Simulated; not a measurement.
# Formation energy of P_F in MgF₂

P on an F site (P_F) in MgF₂ (P4₂/mnm), in a supercell of 72 atoms, by PBEsol. Formation energies are given with chemical potentials of the pure elements. For F that is the F-rich limit. Other conditions shift all charge states alike, by an amount that depends on the compounds of P too. The solid line is the lowest formation energy, dotted lines continue each charge state, and the slope is the charge.

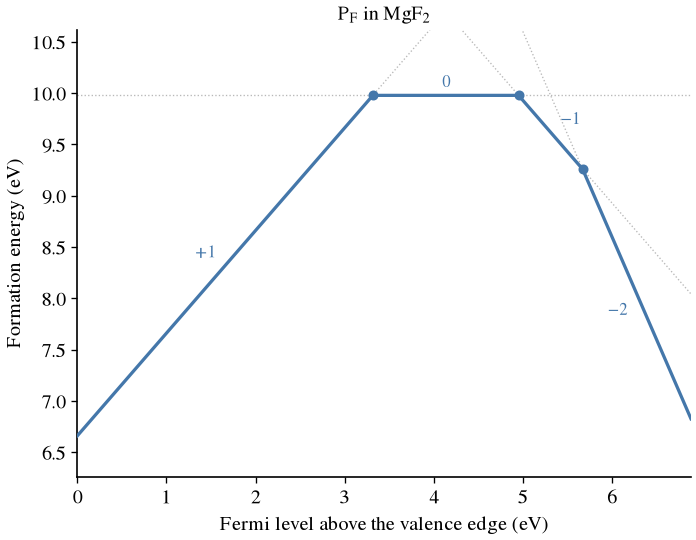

As the Fermi level rises through the gap, the lowest state goes +1 → 0 → −1 → −2. The transition levels are ε(+1/0) = 3.32 eV, ε(0/−1) = 4.95 eV and ε(−1/−2) = 5.67 eV above the valence edge.

| charge state | formation energy at the valence edge (eV) | at the conduction edge (eV) |
| --- | --- | --- |
| +1 | 6.66 | 13.55 |
| 0 | 9.98 | 9.98 |
| −1 | 14.93 | 8.04 |
| −2 | 20.60 | 6.82 |

Charge states from +1 to −2 were run. Charged states carry corrections for the periodic images and the potential's zero, of up to 0.98 eV. The gap of 6.89 eV is that of PBEsol, which is as a rule too small; with a hybrid functional levels can move by an eV or more too. P is taken from the pure element. If one of its compounds is more stable under these conditions, the defect costs more, by the same amount in every charge state.

Unless a measurement is named, the values are calculated.

Wall times in the study that this comes from, which may hold more runs than are used here, all on 4 threads of Arm Neoverse V1, shared host:

| run | level | formula | atoms | charge | k-mesh | cutoff | runs | wall time |
| --- | --- | --- | --- | --- | --- | --- | --- | --- |
| relaxation of atoms | PBEsol | Mg24PF47 | 72 | -2 | 1×1×1 | 420 eV | 1 | 2.3 min |
| relaxation of atoms | PBEsol, spin-polarised | Mg24PF47 | 72 | -1 | 1×1×1 | 420 eV | 1 | 4 min |
| relaxation of atoms | PBEsol | Mg24PF47 | 72 | 0 | 1×1×1 | 420 eV | 1 | 2.6 min |
| relaxation of atoms | PBEsol, spin-polarised | Mg24PF47 | 72 | 0 | 1×1×1 | 420 eV | 1 | 3.7 min |
| relaxation of atoms | PBEsol, spin-polarised | Mg24PF47 | 72 | +1 | 1×1×1 | 420 eV | 2 | 3.9 to 9 min each |
| relaxation of atoms | PBEsol | MgF2 | 18 | 0 | 2×2×1 | 420 eV | 1 | 2 s |
| SCF and bands | PBEsol | MgF2 | 6 | 0 | 6×6×9 | 420 eV | 2 | 3 to 3.1 s each |
| SCF, from a saved state | PBEsol | Mg24PF47 | 72 | -2 | 2×2×2 | 420 eV | 1 | 82 s |
| SCF, from a saved state | PBEsol | Mg24PF47 | 72 | 0 | 2×2×2 | 420 eV | 5 | 95 s to 11 min each |
| SCF and fields at the nuclei, from a saved state | PBEsol, spin-polarised | Mg24PF47 | 72 | -1 | 2×2×2 | 420 eV | 1 | 3.6 min |
| SCF and fields at the nuclei, from a saved state | PBEsol, spin-polarised | Mg24PF47 | 72 | 0 | 2×2×2 | 420 eV | 1 | 3.4 min |
| SCF and fields at the nuclei, from a saved state | PBEsol, spin-polarised | Mg24PF47 | 72 | +1 | 2×2×2 | 420 eV | 2 | 3 to 3.4 min each |
| SCF | PBEsol | MgF2 | 18 | 0 | 4×4×2 | 420 eV | 1 | 1.6 s |
| place-levels (post-processing) | PBEsol | Mg24PF47 | 72 | 0 | – | – | 1 | 0.72 s |

Each time is that of one step. Some steps read the files of earlier runs, which need not all be listed here.
